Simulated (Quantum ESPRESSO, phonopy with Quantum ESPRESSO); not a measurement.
# Grüneisen parameters and expansion of ZnSe (F-43m)

Aim: how the vibrations of ZnSe shift with volume, and the expansion that follows.

Method: DFT LDA, scalar-relativistic, plane waves, GBRV ultrasoft pseudopotentials, in Quantum ESPRESSO 7.5.

The experiments to compare with:

For ZnSe, zincblende (pure ZnSe, earlier work), “Phonon-based partition of (ZnSe-like) semiconductor mixed crystals on approach to their pressure-induced structural transition” (2020, arxiv:2008.07187) quotes earlier work: Raman mode (TO) about 207 cm⁻¹ [Literature Raman frequency quoted as a normalising parameter in the cross-section model].

Most raw output is cut from this account.

**1. Set-up**

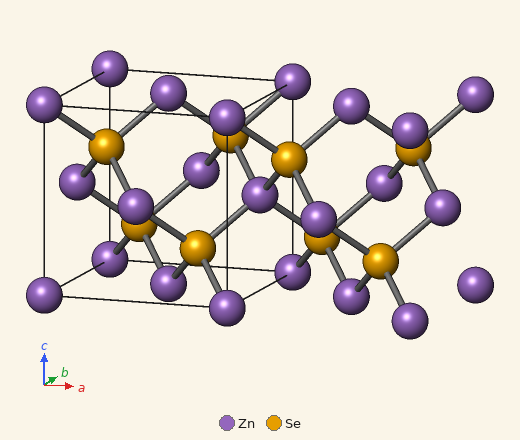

The cell as given, slightly off an axis (zinc purple, selenium orange). 2×1×1 cells are drawn. This picture shows the conventional cell, with its axes. Bonds to atoms that aren't drawn are left out. Some periodic images of atoms are drawn too.

**2. A first coarse run**

A cheap single point shows whether the cell is a metal or an insulator and how far it is from rest; that sets the k-mesh and the occupations of what follows.

File probe.in:

```
&CONTROL
  calculation = 'scf'
  prefix      = 'x'
  outdir      = './tmp'
  pseudo_dir  = './pseudo'
  tprnfor     = .true.
  tstress     = .true.
  verbosity   = 'high'
/
&SYSTEM
  ibrav       = 0
  nat         = 2
  ntyp        = 2
  ecutwfc     = 45.0
  ecutrho     = 270.0
  occupations = 'smearing'
  smearing    = 'gaussian'
  degauss     = 0.01
/
&ELECTRONS
  conv_thr         = 1.0d-07
  mixing_beta      = 0.7
  electron_maxstep = 100
/
ATOMIC_SPECIES
 Zn     65.3800  Zn.upf
 Se     78.9710  Se.upf
CELL_PARAMETERS angstrom
     0.000000000    2.833800000    2.833800000
     2.833800000    0.000000000    2.833800000
     2.833800000    2.833800000    0.000000000
ATOMIC_POSITIONS crystal
 Zn     0.000000000   0.000000000   0.000000000
 Se     0.250000000   0.250000000   0.250000000
K_POINTS automatic
 6 6 6 0 0 0
```

Launch:

```sh
$ OMP_NUM_THREADS=1 mpirun -n 8 pw.x -nk 8 -in probe.in > probe.out
```

Run time: 2.5 s. Hardware: 8 MPI ranks of Arm Neoverse V1, shared host; 20 s of CPU time.

This step gave:

* volume per atom: 22.76 Å³
* pressure: -3.339 GPa
* gap on the k-mesh: 1.021 eV

The start is under -3.3 GPa at this level and looks like an insulator or semiconductor on this mesh.

**3. Relaxation**

The vibrations must be taken about the equilibrium of this functional, not about the starting cell, so the structure is relaxed.

File relax.in:

```
&CONTROL
  calculation   = 'vc-relax'
  prefix        = 'x'
  outdir        = './tmp'
  pseudo_dir    = './pseudo'
  tprnfor       = .true.
  tstress       = .true.
  forc_conv_thr = 2.0d-05
  etot_conv_thr = 1.0d-07
  nstep         = 40
/
&SYSTEM
  ibrav       = 0
  nat         = 2
  ntyp        = 2
  ecutwfc     = 45.0
  ecutrho     = 270.0
  occupations = 'fixed'
  nbnd        = 15
/
&ELECTRONS
  conv_thr         = 1.0d-11
  mixing_beta      = 0.7
  electron_maxstep = 100
/
&IONS
/
&CELL
  press_conv_thr = 0.1
/
ATOMIC_SPECIES
 Zn     65.3800  Zn.upf
 Se     78.9710  Se.upf
CELL_PARAMETERS angstrom
     0.000000000    2.833800000    2.833800000
     2.833800000    0.000000000    2.833800000
     2.833800000    2.833800000    0.000000000
ATOMIC_POSITIONS crystal
 Zn     0.000000000   0.000000000   0.000000000
 Se     0.250000000   0.250000000   0.250000000
K_POINTS automatic
 8 8 8 0 0 0
```

Launch:

```sh
$ OMP_NUM_THREADS=1 mpirun -n 8 pw.x -nk 8 -in relax.in > relax.out
```

Elapsed: 17 s, on 8 MPI ranks.

The steps of the relaxation:

| step | energy less that of the first step (eV) | largest force (eV/Å) | volume (Å³) |
| --- | --- | --- | --- |
| 1 | 0.0000 | 0.0000 | 45.51 |
| 2 | -0.0153 | 0.0000 | 44.70 |
| 3 | -0.0275 | 0.0000 | 43.49 |
| 4 | -0.0285 | 0.0000 | 43.01 |
| 5 | -0.0285 | 0.0000 | 43.04 |
| 6 | -0.0285 | 0.0000 | 43.04 |
| 7 | -0.0236 | 0.0000 | 43.04 |

| conventional cell, symmetrised | before | after | change |
| --- | --- | --- | --- |
| a (Å) | 5.668 | 5.563 | -1.8 % |
| b (Å) | 5.668 | 5.563 | -1.8 % |
| c (Å) | 5.668 | 5.563 | -1.8 % |
| volume (Å³/atom) | 22.76 | 21.52 | -5.4 % |

Final coordinates:

```xyz
2
Lattice="0.0000 2.7816 2.7816 2.7816 0.0000 2.7816 2.7816 2.7816 0.0000" Properties=species:S:1:pos:R:3 pbc="T T T"
Zn    0.0000    0.0000    0.0000
Se    1.3908    1.3908    1.3908
```

Numbers from this step:

* volume per atom: 21.52 Å³
* pressure: 0.05100 GPa
* gap on the k-mesh: 1.251 eV

After the last step pw.x solved the final cell once more on a basis chosen for it, which moves the energy without moving the atoms.

**4. Ground state at this cell**

A tight ground state at this cell gives the energy of this member; its pressure is the stress at this cutoff, which can carry an offset from the finite basis.

File scf.in:

```
&CONTROL
  calculation = 'scf'
  prefix      = 'x'
  outdir      = './tmp'
  pseudo_dir  = './pseudo'
  tprnfor     = .true.
  tstress     = .true.
/
&SYSTEM
  ibrav       = 0
  nat         = 2
  ntyp        = 2
  ecutwfc     = 45.0
  ecutrho     = 270.0
  occupations = 'fixed'
  nbnd        = 15
/
&ELECTRONS
  conv_thr         = 1.0d-12
  mixing_beta      = 0.7
  electron_maxstep = 100
/
ATOMIC_SPECIES
 Zn     65.3800  Zn.upf
 Se     78.9710  Se.upf
CELL_PARAMETERS angstrom
     0.000000000    2.781582612    2.781582612
     2.781582612    0.000000000    2.781582612
     2.781582612    2.781582612    0.000000000
ATOMIC_POSITIONS crystal
 Zn     0.000000000   0.000000000   0.000000000
 Se     0.250000000   0.250000000   0.250000000
K_POINTS automatic
 8 8 8 0 0 0
```

Launch:

```sh
$ OMP_NUM_THREADS=1 mpirun -n 8 pw.x -nk 8 -in scf.in > scf.out
```

Wall time 3.5 s (8 MPI ranks); 28 s of CPU time.

On a basis chosen for the relaxed cell the pressure is 0.051 GPa, small enough for phonons.

**5. Born charges and dielectric tensor**

In a polar crystal the Born charges and ε∞ give the long-range dipole term that a finite supercell misses. They are those of this k-mesh and were not tested on a denser one; where the gap is small they converge slowly, and the LO modes with them.

File ph.in:

```
phonons
&INPUTPH
  prefix = 'x'
  outdir = './tmp'
  fildyn = 'x.dyn'
  tr2_ph = 1.0d-18
  epsil  = .true.
/
0.000000000 0.000000000 0.000000000
```

scf.in is that of step 4.

Launch:

```sh
$ OMP_NUM_THREADS=1 mpirun -n 8 ph.x -nk 8 -in ph.in > ph.out
```

Wall time 65 s (8 MPI ranks).

This step gave:

| Property | Result |
| --- | --- |
| Γ frequencies | -7.98, -7.98, -7.98, 219.6, 219.6, 219.6 cm⁻¹ (negative: imaginary) |
| Γ symmetry | T_2 G_15 P_4 I+R, T_2 G_15 P_4 I+R, T_2 G_15 P_4 I+R, T_2 G_15 P_4 I+R, T_2 G_15 P_4 I+R, T_2 G_15 P_4 I+R |

ε∞:

```
8.36 0.00 0.00
0.00 8.36 0.00
0.00 0.00 8.36
```

Born charge (rows field, columns displacement), before the sum rule (e), principal values of the symmetric part by kind of site:

| atom | atoms with these values | low | middle | high | mean |
| --- | --- | --- | --- | --- | --- |
| Zn1 | 1 | 1.98 | 1.98 | 1.98 | 1.98 |
| Se2 | 1 | -2.03 | -2.03 | -2.03 | -2.03 |

In full for Se2:

```
-2.03  0.00  0.00
 0.00 -2.03  0.00
 0.00  0.00 -2.03
```

The Born charges sum to zero within 0.055 e; the rest is removed before use. Acoustic frequencies in this log differ from zero by the error of the sum rule, which ph.x does not impose.

**6. Forces on a displaced cell**

System of this step: ZnSe. Symmetry: Cm, No. 8, monoclinic system. The conventional cell has a = 13.627 Å, b = 7.868 Å, c = 7.868 Å, α = 90.00°, β = 125.26°, γ = 90.00°. Zn has 4 Se at 2.41 to 2.43 Å nearest. Zn has 4 Se at 2.39 to 2.41 Å nearest. Nearest to Zn lie 4 Se at 2.41 Å. Zn has 4 Se at 2.41 Å nearest. Nearest to Zn lie 4 Se at 2.41 Å. Farther neighbours and most contacts between anions are not listed.

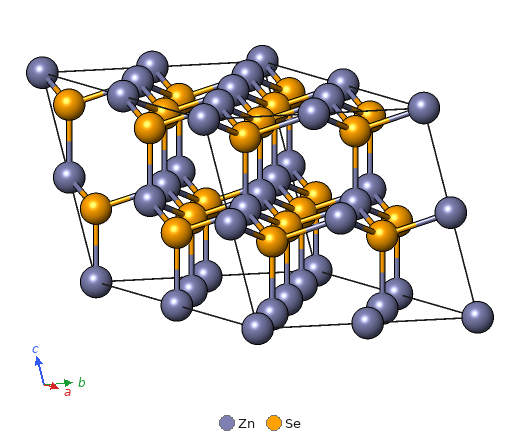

The cell of this step (zinc blue, selenium orange). Bonds to atoms that aren't drawn are left out. Some periodic images of atoms are drawn too.

File disp-00002.in:

```
&CONTROL
  calculation = 'scf'
  prefix      = 'x'
  outdir      = './tmp'
  pseudo_dir  = './pseudo'
  tprnfor     = .true.
  disk_io     = 'none'
/
&SYSTEM
  ibrav       = 0
  nat         = 16
  ntyp        = 2
  ecutwfc     = 45.0
  ecutrho     = 270.0
  occupations = 'fixed'
  nbnd        = 106
/
&ELECTRONS
  conv_thr         = 1.0d-11
  mixing_beta      = 0.7
  electron_maxstep = 100
/
ATOMIC_SPECIES
 Zn     65.3800  Zn.upf
 Se     78.9710  Se.upf
CELL_PARAMETERS angstrom
     0.000000000    5.563165224    5.563165224
     5.563165224    0.000000000    5.563165224
     5.563165224    5.563165224    0.000000000
ATOMIC_POSITIONS crystal
 Zn     0.000000000   0.000000000   0.000000000
 Zn     0.500000000   0.000000000   0.000000000
 Zn     0.000000000   0.500000000   0.000000000
 Zn     0.500000000   0.500000000   0.000000000
 Zn     0.000000000   0.000000000   0.500000000
 Zn     0.500000000   0.000000000   0.500000000
 Zn     0.000000000   0.500000000   0.500000000
 Zn     0.500000000   0.500000000   0.500000000
 Se     0.127542102   0.125000000   0.125000000
 Se     0.625000000   0.125000000   0.125000000
 Se     0.125000000   0.625000000   0.125000000
 Se     0.625000000   0.625000000   0.125000000
 Se     0.125000000   0.125000000   0.625000000
 Se     0.625000000   0.125000000   0.625000000
 Se     0.125000000   0.625000000   0.625000000
 Se     0.625000000   0.625000000   0.625000000
K_POINTS automatic
 3 3 3 0 0 0
```

Launch:

```sh
$ OMP_NUM_THREADS=1 mpirun -n 4 pw.x -nk 4 -in disp-00002.in > disp-00002.out
```

It took 3.3 min on 4 MPI ranks.

Numbers from this step:

```
gap on the k-mesh : 1.245 eV
```

Force by atom:

| atom | x (eV/Å) | y (eV/Å) | z (eV/Å) | size |
| --- | --- | --- | --- | --- |
| Zn1 | 0.039 | 0.042 | 0.042 | 0.071 |
| Zn2 | -0.044 | 0.045 | 0.045 | 0.077 |
| Zn3 | 0.000 | 0.002 | 0.002 | 0.003 |
| Zn4 | 0.000 | -0.001 | -0.001 | 0.001 |
| Zn5 | 0.000 | 0.002 | 0.002 | 0.003 |
| Zn6 | 0.000 | -0.001 | -0.001 | 0.001 |
| Zn7 | -0.001 | 0.000 | 0.000 | 0.001 |
| Zn8 | 0.001 | 0.000 | 0.000 | 0.001 |
| Se9 | 0.005 | -0.130 | -0.130 | 0.184 |
| Se10 | 0.000 | 0.020 | 0.020 | 0.029 |
| Se11 | 0.011 | 0.001 | 0.009 | 0.014 |
| Se12 | -0.011 | 0.009 | 0.001 | 0.014 |
| Se13 | 0.011 | 0.009 | 0.001 | 0.014 |
| Se14 | -0.011 | 0.001 | 0.009 | 0.014 |
| Se15 | 0.000 | -0.001 | -0.001 | 0.002 |
| Se16 | 0.000 | 0.000 | 0.000 | 0.000 |

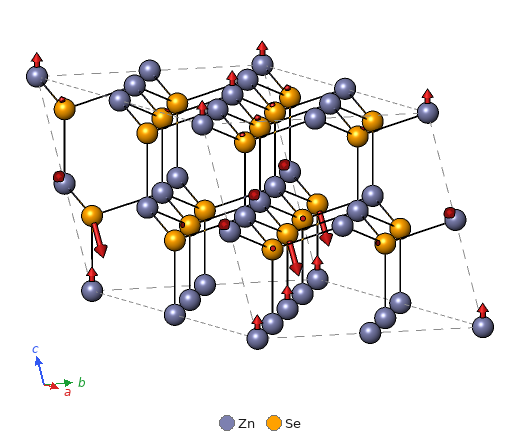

Force as arrows, the longest 0.184 eV/Å. Bonds to atoms that aren't drawn are left out. Some periodic images of atoms are drawn too.

**7. A displaced supercell**

One atom (for the harmonic constants) or a pair of atoms (for the cubic ones) is moved by a few hundredths of an ångström; the forces on all atoms give a column of force constants. The threshold is tight because the forces are small.

disp-00001.in, as its differences from disp-00002.in of step 6:

```diff
@@ -30,3 +30,3 @@
 ATOMIC_POSITIONS crystal
- Zn     0.000000000   0.000000000   0.000000000
+ Zn     0.002542102   0.000000000   0.000000000
  Zn     0.500000000   0.000000000   0.000000000
@@ -38,3 +38,3 @@
  Zn     0.500000000   0.500000000   0.500000000
- Se     0.127542102   0.125000000   0.125000000
+ Se     0.125000000   0.125000000   0.125000000
  Se     0.625000000   0.125000000   0.125000000
```

Launch:

```sh
$ OMP_NUM_THREADS=1 mpirun -n 4 pw.x -nk 4 -in disp-00001.in > disp-00001.out
```

The job ended after 3.3 min (4 MPI ranks).

At this level the gap is 1.25 eV on the k-mesh of the self-consistent run, which can miss the band edges.

**8. Lattice dynamics at this volume, V/V0 1**

This step: DFT LDA, scalar-relativistic, plane waves, GBRV ultrasoft pseudopotentials (phonopy with Quantum ESPRESSO 4.10.0 / 7.5).

It took 3.3 min on 8 threads.

Numbers from this step:

```
point group                              : -43m
highest frequency                        : 252.3 cm⁻¹
Debye temperature from the second moment : 326 K
lowest frequency on the path             : 0 cm⁻¹
zero-point energy                        : 0.05957 eV/cell
Γ frequencies                            : 0, 0, 0, 219.8, 219.8, 219.8 cm⁻¹ (negative: imaginary)
```

Phonopy, LO-TO term from ph.x's tensors. Phonon branches along the path, in cm⁻¹:

| point | branch 1 | branch 2 | branch 3 | branch 4 | branch 5 | branch 6 |
| --- | --- | --- | --- | --- | --- | --- |
| Γ | 0 | 0 | 0 | 220 | 220 | 252 |
| X | 68 | 68 | 201 | 207 | 225 | 225 |
| U | 65 | 104 | 180 | 199 | 224 | 236 |
| jump to K | 65 | 104 | 180 | 199 | 224 | 236 |
| Γ | 0 | 0 | 0 | 220 | 220 | 252 |
| L | 53 | 53 | 175 | 222 | 222 | 223 |
| W | 83 | 102 | 181 | 189 | 230 | 234 |
| X | 68 | 68 | 201 | 207 | 225 | 225 |

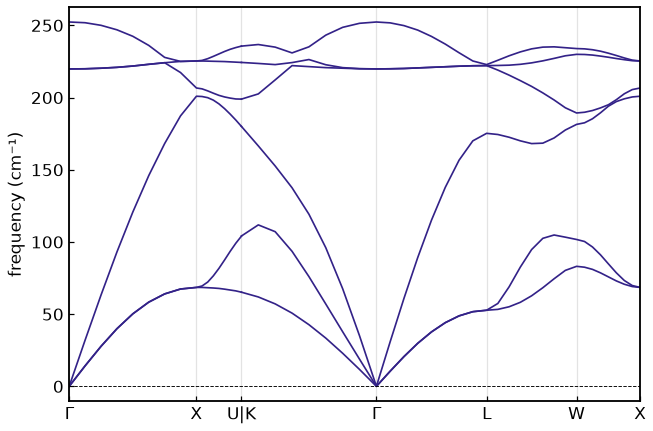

Phonon branches along the path.

Harmonic. Thermo, by row:

| T (K) | F_vib (meV/atom) | S (J/mol-atom/K) | C_V (J/mol-atom/K) |
| --- | --- | --- | --- |
| 0 | 29.78 | 0 | 0 |
| 50 | 28.92 | 4.913 | 7.981 |
| 100 | 24.24 | 13.15 | 16.05 |
| 150 | 15.45 | 20.53 | 20.08 |
| 200 | 3.19 | 26.6 | 21.97 |
| 250 | -11.94 | 31.62 | 22.97 |
| 300 | -29.45 | 35.86 | 23.54 |
| 350 | -49 | 39.52 | 23.9 |
| 400 | -70.33 | 42.73 | 24.13 |
| 450 | -93.23 | 45.58 | 24.3 |
| 500 | -117.5 | 48.15 | 24.42 |
| 550 | -143.1 | 50.48 | 24.51 |
| 600 | -169.8 | 52.61 | 24.58 |
| 650 | -197.6 | 54.58 | 24.63 |
| 700 | -226.3 | 56.41 | 24.67 |
| 750 | -256 | 58.11 | 24.71 |
| 800 | -286.6 | 59.71 | 24.73 |
| 850 | -317.9 | 61.21 | 24.76 |
| 900 | -350 | 62.62 | 24.78 |
| 950 | -382.8 | 63.96 | 24.79 |
| 1000 | -416.3 | 65.23 | 24.81 |

The modes has structure finer than the step of the table below, so its rows give means over 20 cm⁻¹, whole bins alone (the curve runs from -10 to 269 cm⁻¹). Peaks (cm⁻¹: height): Se 65.6: 0.0232, 223.7: 0.105; Zn 65.6: 0.0279, 167.5: 0.0195, 223.7: 0.0934.

Phonopy on the run's constants, 17x17x17 mesh, Gaussian sigma 2.0 cm⁻¹. Modes against wavenumber; means over each step; values in 1/cm⁻¹/cell:

| wavenumber (cm⁻¹) | Se | Zn |
| --- | --- | --- |
| 0 | 6.6e-5 | 5.7e-5 |
| 20 | 0.00135 | 0.00116 |
| 40 | 0.00703 | 0.00672 |
| 60 | 0.0205 | 0.0233 |
| 80 | 0.0108 | 0.0131 |
| 100 | 0.00945 | 0.0107 |
| 120 | 0.00255 | 0.00246 |
| 140 | 0.00405 | 0.00417 |
| 160 | 0.00880 | 0.0114 |
| 180 | 0.00481 | 0.00668 |
| 200 | 0.00981 | 0.00641 |
| 220 | 0.0502 | 0.0446 |
| 240 | 0.0202 | 0.0190 |

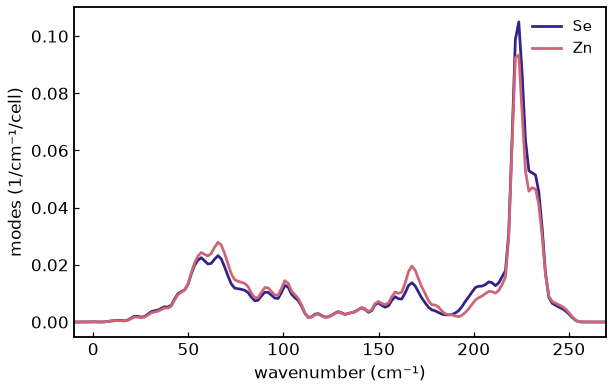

Modes against wavenumber.

No LO-TO term. Modes at Γ, with each element's share of the kinetic energy:

| mode | frequency (cm⁻¹) | symmetry | Zn % | Se % |
| --- | --- | --- | --- | --- |
| 1 | 0.0 | T2 | 45 | 55 |
| 2 | 0.0 | T2 | 45 | 55 |
| 3 | 0.0 | T2 | 45 | 55 |
| 4 | 219.8 | T2 | 55 | 45 |
| 5 | 219.8 | T2 | 55 | 45 |
| 6 | 219.8 | T2 | 55 | 45 |

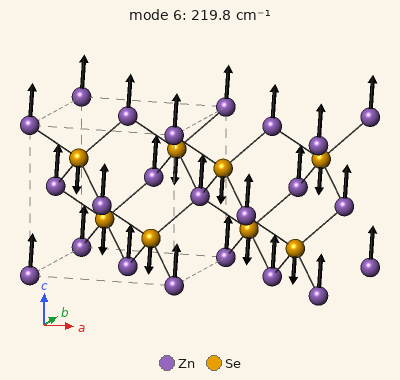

Displacement patterns of mode 6 at Γ; arrows are exaggerated. Bonds to atoms that aren't drawn are left out. 2×1×1 conventional cells are drawn. Some periodic images of atoms are drawn too.

No mode is imaginary beyond numerical noise along the path.

The time given is that of the 2 pw.x runs on displaced cells behind this step.

**9. Ground state at this cell, V/V0 1.015**

This step: DFT LDA, scalar-relativistic, plane waves, GBRV ultrasoft pseudopotentials (Quantum ESPRESSO 7.5).

System of this step: ZnSe. Symmetry: F-43m, No. 216, cubic system. Conventional cell: a = 5.591 Å, b = 5.591 Å, c = 5.591 Å, α = 90.00°, β = 90.00°, γ = 90.00°. Nearest to Zn lie 4 Se at 2.42 Å. Nearest to Se lie 4 Zn at 2.42 Å. Farther neighbours and most contacts between anions are not listed.

scf.in, as its differences from that of step 5:

```diff
@@ -26,5 +26,5 @@
 CELL_PARAMETERS angstrom
-     0.000000000    2.781582612    2.781582612
-     2.781582612    0.000000000    2.781582612
-     2.781582612    2.781582612    0.000000000
+     0.000000000    2.795421559    2.795421559
+     2.795421559    0.000000000    2.795421559
+     2.795421559    2.795421559    0.000000000
 ATOMIC_POSITIONS crystal
```

Launch:

```sh
$ OMP_NUM_THREADS=1 mpirun -n 8 pw.x -nk 8 -in scf.in > scf.out
```

Elapsed: 3.7 s, on 8 MPI ranks.

At this level the gap is 1.19 eV on the k-mesh of the self-consistent run, which can miss the band edges.

**10. Zone-centre response**

ph.in is that of step 5.

scf.in is that of step 9.

Launch:

```sh
$ OMP_NUM_THREADS=1 mpirun -n 8 ph.x -nk 8 -in ph.in > ph.out
```

Elapsed: 67 s, on 8 MPI ranks; 8.8 min of CPU time.

ε∞:

```
8.52 0.00 0.00
0.00 8.52 0.00
0.00 0.00 8.52
```

The Born charges sum to zero within 0.056 e; the rest is removed before use. Acoustic frequencies in this log differ from zero by the error of the sum rule, which ph.x does not impose.

**11. Forces on a displaced cell**

System of this step: ZnSe. It takes space group Cm (No. 8, monoclinic). The conventional cell has a = 13.695 Å, b = 7.907 Å, c = 7.907 Å, α = 90.00°, β = 125.26°, γ = 90.00°. Zn has 4 Se at 2.40 to 2.44 Å nearest. Nearest to Zn lie 4 Se at 2.42 Å. Zn has 4 Se at 2.42 Å nearest. Zn has 4 Se at 2.42 Å nearest. Farther neighbours and most contacts between anions are not listed.

disp-00001.in, as its differences from that of step 7:

```diff
@@ -26,7 +26,7 @@
 CELL_PARAMETERS angstrom
-     0.000000000    5.563165224    5.563165224
-     5.563165224    0.000000000    5.563165224
-     5.563165224    5.563165224    0.000000000
+     0.000000000    5.590843119    5.590843119
+     5.590843119    0.000000000    5.590843119
+     5.590843119    5.590843119    0.000000000
 ATOMIC_POSITIONS crystal
- Zn     0.002542102   0.000000000   0.000000000
+ Zn     0.002529518   0.000000000   0.000000000
  Zn     0.500000000   0.000000000   0.000000000
```

Launch:

```sh
$ OMP_NUM_THREADS=1 mpirun -n 4 pw.x -nk 4 -in disp-00001.in > disp-00001.out
```

Wall time 3.3 min (4 MPI ranks).

**12. Phonons, V/V0 1.015**

This step: DFT LDA, scalar-relativistic, plane waves, GBRV ultrasoft pseudopotentials (phonopy with Quantum ESPRESSO 4.10.0 / 7.5).

It took 3.4 min on 8 threads; 27 min of CPU time.

Phonopy, LO-TO term from ph.x's tensors. The phonon branches at the labelled points (cm⁻¹):

| point | branch 1 | branch 2 | branch 3 | branch 4 | branch 5 | branch 6 |
| --- | --- | --- | --- | --- | --- | --- |
| Γ | 0 | 0 | 0 | 214 | 214 | 247 |
| X | 70 | 70 | 197 | 203 | 219 | 219 |
| U | 67 | 105 | 177 | 194 | 218 | 229 |
| jump to K | 67 | 105 | 177 | 194 | 218 | 229 |
| Γ | 0 | 0 | 0 | 214 | 214 | 247 |
| L | 54 | 54 | 174 | 216 | 216 | 217 |
| W | 84 | 103 | 178 | 185 | 223 | 227 |
| X | 70 | 70 | 197 | 203 | 219 | 219 |

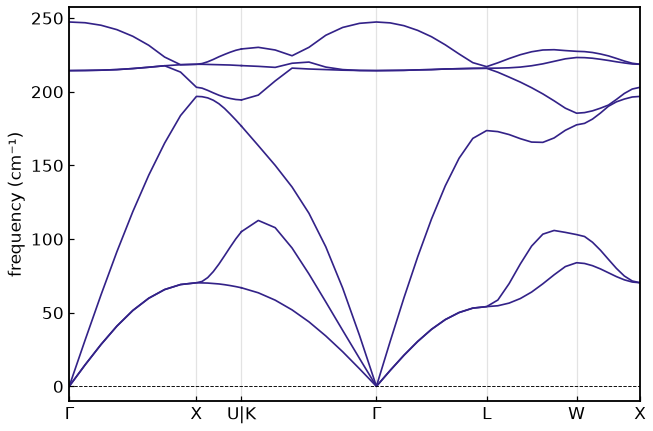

Phonon branches along the path.

No mode is imaginary beyond numerical noise along the path. The highest zone-centre mode (no LO–TO term) moved by -2.5 % for a volume change of +1.5 %.

The time given is that of the 2 pw.x runs on displaced cells behind this step.

**13. Self-consistent run, V/V0 0.985**

This step: DFT LDA, scalar-relativistic, plane waves, GBRV ultrasoft pseudopotentials (Quantum ESPRESSO 7.5).

System of this step: ZnSe. Symmetry: F-43m, No. 216, cubic system. Conventional cell: a = 5.535 Å, b = 5.535 Å, c = 5.535 Å, α = 90.00°, β = 90.00°, γ = 90.00°. Nearest to Zn lie 4 Se at 2.40 Å. Se has 4 Zn at 2.40 Å nearest. Farther neighbours and most contacts between anions are not listed.

scf.in, as its differences from that of step 10:

```diff
@@ -26,5 +26,5 @@
 CELL_PARAMETERS angstrom
-     0.000000000    2.795421559    2.795421559
-     2.795421559    0.000000000    2.795421559
-     2.795421559    2.795421559    0.000000000
+     0.000000000    2.767604574    2.767604574
+     2.767604574    0.000000000    2.767604574
+     2.767604574    2.767604574    0.000000000
 ATOMIC_POSITIONS crystal
```

Launch:

```sh
$ OMP_NUM_THREADS=1 mpirun -n 8 pw.x -nk 8 -in scf.in > scf.out
```

The job ended after 3.5 s (8 MPI ranks).

The run ends at a pressure of 1.19 GPa.

**14. Zone-centre response**

ph.in is that of step 10.

scf.in is that of step 13.

Launch:

```sh
$ OMP_NUM_THREADS=1 mpirun -n 8 ph.x -nk 8 -in ph.in > ph.out
```

The job ended after 66 s (8 MPI ranks; 8.7 min of CPU time).

The Born charges sum to zero within 0.054 e; the rest is removed before use. Acoustic frequencies in this log differ from zero by the error of the sum rule, which ph.x does not impose.

**15. A displaced supercell**

System of this step: ZnSe. It takes space group Cm (No. 8, monoclinic). Conventional cell: a = 13.558 Å, b = 7.828 Å, c = 7.828 Å, α = 90.00°, β = 125.26°, γ = 90.00°. Nearest to Zn lie 4 Se at 2.38 to 2.41 Å. Nearest to Zn lie 4 Se at 2.40 Å. Zn has 4 Se at 2.40 Å nearest. Nearest to Zn lie 4 Se at 2.40 Å. Farther neighbours and most contacts between anions are not listed.

disp-00001.in, as its differences from that of step 11:

```diff
@@ -26,7 +26,7 @@
 CELL_PARAMETERS angstrom
-     0.000000000    5.590843119    5.590843119
-     5.590843119    0.000000000    5.590843119
-     5.590843119    5.590843119    0.000000000
+     0.000000000    5.535209148    5.535209148
+     5.535209148    0.000000000    5.535209148
+     5.535209148    5.535209148    0.000000000
 ATOMIC_POSITIONS crystal
- Zn     0.002529518   0.000000000   0.000000000
+ Zn     0.002554942   0.000000000   0.000000000
  Zn     0.500000000   0.000000000   0.000000000
```

Launch:

```sh
$ OMP_NUM_THREADS=1 mpirun -n 4 pw.x -nk 4 -in disp-00001.in > disp-00001.out
```

The job ended after 3.2 min (4 MPI ranks).

(Part 1 of 3 ends here.)

[Logs are printed without paths, hosts, clocks, repeated set-up lines and the standing remarks that a program may print on its own settings, such as how far it seeks lower states.]

[Hosts, paths, dates, database ids (printed as entryN), source tags and the programs' standing remarks are cut or masked in the printed files.]

[A step with changed settings may run another functional than the one named; its input shows which.]

[Of the runs on displaced cells, only some may be shown.]
